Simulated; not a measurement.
# KCdF3: a jump into a vacancy on the F sites, part 4 of 4

Aim: for KCdF3, find the energy that an atom of F needs to jump into a neighbouring vacancy.

DFT PBE, scalar-relativistic, plane waves, PAW.

### Step 7. Band of images

The two relaxed ends go in as crystal.atoms and final_atoms; 1 inner image and the ends make 3 in all. The order of the saddle is not checked (order_check: false).

Input file input.yaml:

```yaml
crystal:
  lattice:
    - [-4.4591227935, 4.4591227935, 4.4591227935]
    - [4.4591227935, -4.4591227935, 4.4591227935]
    - [4.4591227935, 4.4591227935, -4.4591227935]
  atoms:
    - { symbol: K, position: [-0.0090889029, 0.4954555485, 0.4954555485] }
    - { symbol: K, position: [0.5, 0.0045444515, 0.4954555485] }
    - { symbol: K, position: [0.5, 0.4954555485, 0.0045444515] }
    - { symbol: K, position: [0.0090889029, 0.0045444515, 0.0045444515] }
    - { symbol: Cd, position: [0.5, 0.5051713326, 0.5051713326] }
    - { symbol: Cd, position: [0.0, 0.0, 0.5] }
    - { symbol: Cd, position: [0.0, 0.5, 0.0] }
    - { symbol: Cd, position: [0.5, -0.0051713326, -0.0051713326] }
    - { symbol: F, position: [0.0, 0.75, 0.25] }
    - { symbol: F, position: [0.0, 0.25, 0.75] }
    - { symbol: F, position: [0.5, 0.75, 0.75] }
    - { symbol: F, position: [0.7441984897, 0.4641221783, 0.708320668] }
    - { symbol: F, position: [0.2558015103, 0.0358778217, 0.791679332] }
    - { symbol: F, position: [0.2558015103, 0.4641221783, 0.2199236887] }
    - { symbol: F, position: [0.7441984897, 0.0358778217, 0.2800763113] }
    - { symbol: F, position: [0.7441984897, 0.708320668, 0.4641221783] }
    - { symbol: F, position: [0.2558015103, 0.2199236887, 0.4641221783] }
    - { symbol: F, position: [0.2558015103, 0.791679332, 0.0358778217] }
    - { symbol: F, position: [0.7441984897, 0.2800763113, 0.0358778217] }
total_charge: 1
basis:
  ecutwfc: 420
kpoints:
  mp_grid: { grid: [4, 4, 4] }
hamiltonian:
  xc: pbe
scf:
  occupations: { method: gaussian, width: 0.05 }
output:
  forces: true
neb:
  images: 1
  f_tol: 0.05
  max_iterations: 60
  order_check: false
  final_atoms:
    - { symbol: K, position: [-0.0045446025, 0.5, 0.5045446025] }
    - { symbol: K, position: [0.5045446025, 0.009089205, 0.5045446025] }
    - { symbol: K, position: [0.5045446025, 0.5, -0.0045446025] }
    - { symbol: K, position: [-0.0045446025, -0.009089205, -0.0045446025] }
    - { symbol: Cd, position: [0.4948289445, 0.5, 0.4948289445] }
    - { symbol: Cd, position: [0.0, 0.0, 0.5] }
    - { symbol: Cd, position: [0.0051710555, 0.5, 0.0051710555] }
    - { symbol: Cd, position: [0.5, 0.0, 0.0] }
    - { symbol: F, position: [-0.0358783121, 0.7441985008, 0.2083201887] }
    - { symbol: F, position: [-0.0358783121, 0.2558014992, 0.7199231871] }
    - { symbol: F, position: [0.5358783121, 0.7441985008, 0.7800768129] }
    - { symbol: F, position: [0.5358783121, 0.2558014992, 0.2916798113] }
    - { symbol: F, position: [0.25, 0.0, 0.75] }
    - { symbol: F, position: [0.25, 0.5, 0.25] }
    - { symbol: F, position: [0.75, 0.0, 0.25] }
    - { symbol: F, position: [0.7800768129, 0.7441985008, 0.5358783121] }
    - { symbol: F, position: [0.2916798113, 0.2558014992, 0.5358783121] }
    - { symbol: F, position: [0.2083201887, 0.7441985008, -0.0358783121] }
    - { symbol: F, position: [0.7199231871, 0.2558014992, -0.0358783121] }
  climbing: immediate
```

Launch:

```bash
> dft run input.yaml --threads 4 --pin off --max-ram 9216MiB --backend cpu --events-out ev --progress --plain --runs-dir out
```

Log, shortened:

```text
Warning: neb: disabling space-group detection — the band's intermediate images generally break the endpoint symmetry, so no spatial operation reduces the k-mesh or symmetrises the density, except that a semilocal band can use its path's symmetry ahead of convergence; time reversal is [...]
Warning: RAYON_NUM_THREADS=4 ignored (pool sized by the plan → 4); use --threads N
[...]
Pseudopotentials: kind: paw
Pseudopotential: K, paw, valence charge 9, recommended cutoff 420 eV (normal), K.paw
Pseudopotential: Cd, paw, valence charge 20, recommended cutoff 420 eV (normal), Cd.paw
[...]
NEB end point (image 0): max|allowed force component| = 1.513e-3 eV/Å (the criterion of neb.relax_end_points is 1.000e-2)
NEB end point (image 2): max|allowed force component| = 1.531e-3 eV/Å (the criterion of neb.relax_end_points is 1.000e-2)
NEB image 1
[...]
NEB iter   1: max|band force component| = 5.215e0 eV/Å  barrier→ = 1.3840 eV  barrier← = 1.3840 eV  CI = image 1  Δτ_max = 0.1990 Å  (28 SCF iters)
[...]
NEB iter   2: max|band force component| = 1.851e0 eV/Å  barrier→ = 0.5810 eV  barrier← = 0.5810 eV  CI = image 1  Δτ_max = 0.1400 Å  (10 SCF iters)
NEB image 1
[...]
SCF iter   4: F=—  HF=-48080.218460 eV  |F-HF|=—  |Δ(HF+E_count)|=   1.96e-3  Δρ=6.74e-4  dr2=9.94e-4  ethr=5.01e-6  ⟨swp⟩=2.0  Hψ=6857  notcnv=0  defer=14
```

### Step 8. More of the same log: band between the two ends

The log, continued, shortened:

```text
SCF iter   5: F=—  HF=-48080.218353 eV  |F-HF|=—  |Δ(HF+E_count)|=   1.08e-4  Δρ=1.71e-4  dr2=1.13e-4  ethr=5.18e-7  ⟨swp⟩=2.0  Hψ=6515  notcnv=0  defer=14
[...]
NEB iter   3: max|band force component| = 8.698e-1 eV/Å  barrier→ = 0.3836 eV  barrier← = 0.3836 eV  CI = image 1  Δτ_max = 0.1997 Å  (10 SCF iters)
[...]
    - { symbol: F, position: [0.7435298255443468, 0.005614215990337762, 0.24914413526115473] }
    - { symbol: F, position: [0.7438323027149747, 0.7583138903174284, 0.5000002221865182] }
    - { symbol: F, position: [0.24168629367976668, 0.25616794093061956, 0.5000001706008683] }
    - { symbol: F, position: [0.23318900449907243, 0.7668106787279352, -2.6623431681471743e-7] }
    - { symbol: F, position: [0.7331891100389463, 0.26681073552600465, -1.3527372433319584e-7] }
```

Wall time 8.6 min (4 threads of Arm Neoverse V1, shared host); peak memory 2.5 GiB.

### Step 9. Images and energies

By iteration (highest image above the first end):

| iteration | largest band force (eV/Å) | highest image (eV) |
| --- | --- | --- |
| 1 | 5.215 | 1.384 |
| 2 | 1.851 | 0.581 |
| 3 | 0.870 | 0.384 |
| 4 | 0.271 | 0.321 |
| 5 | 0.196 | 0.300 |
| 6 | 0.106 | 0.289 |
| 7 | 0.083 | 0.286 |
| 8 | 0.063 | 0.285 |
| 9 | 0.009 | 0.283 |

The final band; the path length counts the moves of all atoms, and energies start from image 0:

| image | path (Å) | energy (eV) | atom 12: x, y, z (Å) |
| --- | --- | --- | --- |
| 0 | 0.000 | 0.000 | 1.91, 4.41, 2.23 |
| 1 | 1.610 | 0.283 | 0.77, 3.69, 2.23 |
| 2 | 3.219 | 0.000 | 0.05, 2.55, 2.23 |

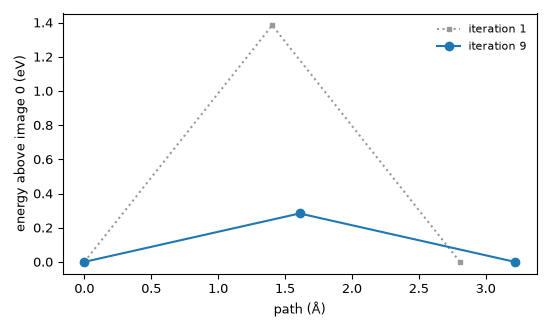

Energy along the first and the last band; lines join the images.

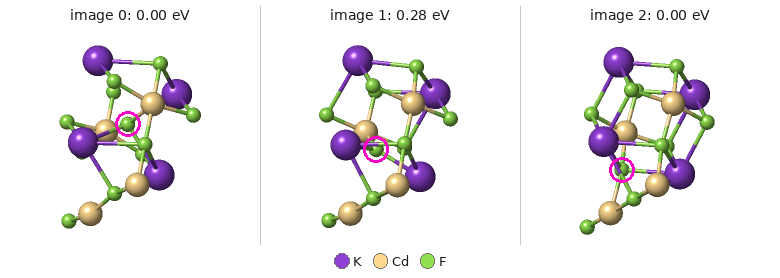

Images of the last band. Atom 12 is ringed. Each atom of the cell is drawn once, at one copy chosen for all pictures, so bonds across the cell's faces may be missing.

The highest image, positions (Å) and true forces (eV/Å):

```xyz
19
Lattice="-4.459 4.459 4.459 4.459 -4.459 4.459 4.459 4.459 -4.459" Properties=species:S:1:pos:R:3:forces:R:3 pbc="T T T" image=1
K     4.261    0.198   -0.089   -0.001    0.001    0.009
K    -0.198    4.657    0.089   -0.001    0.001   -0.009
K     0.056   -0.056    4.459    0.005   -0.005    0.000
K     0.056   -0.056    0.000    0.005   -0.005    0.000
Cd    2.253    2.206    2.230    0.000    0.000    0.000
Cd    2.206    2.253   -2.230   -0.002    0.002    0.000
Cd    2.242   -2.205    2.230    0.000    0.009    0.000
Cd   -2.254    2.217    2.230   -0.009    0.000    0.000
F     4.407   -2.579    2.230   -0.002    0.000    0.000
F     4.517    2.179   -2.230    0.006   -0.002    0.000
F     4.439    2.401    2.230    0.004    0.003    0.000
F     0.768    3.691    2.230    0.005   -0.005    0.000
F     2.579    4.511   -2.230    0.000    0.002    0.000
F     2.058    0.020    2.230   -0.003   -0.004    0.000
F    -2.179    4.401    2.230    0.002   -0.006    0.000
F     2.294    2.165    4.469   -0.002    0.002    0.007
F     2.294    2.165   -0.010   -0.002    0.002   -0.007
F     2.379   -2.379    4.459   -0.001    0.001    0.000
F    -2.080    2.080    4.459   -0.001    0.001    0.000
```

### Step 10. What came out

This closing draws on all 4 parts.

```
                                quantity     value
half-way point above the relaxed vacancy   0.28 eV
       straight-line midpoint, unrelaxed   1.38 eV
       highest image above the first end  0.283 eV
                    above the second end  0.283 eV
              second end above the first  0.000 eV
                              iterations         9
```

In words: The half-way point lies 0.28 eV above the relaxed vacancy, with the atom 0.52 Å off the straight line; that is the barrier if the point is a first-order saddle. The barrier reads 0.28 eV, 11 times kT at 300 K; it still moved by 0.002 eV in the last iteration, at the loose tolerance of 0.05 eV/Å. With so few images the path is only roughly traced. Both ends have the same energy, as equivalent structures must. That the top is a first-order saddle was not checked.
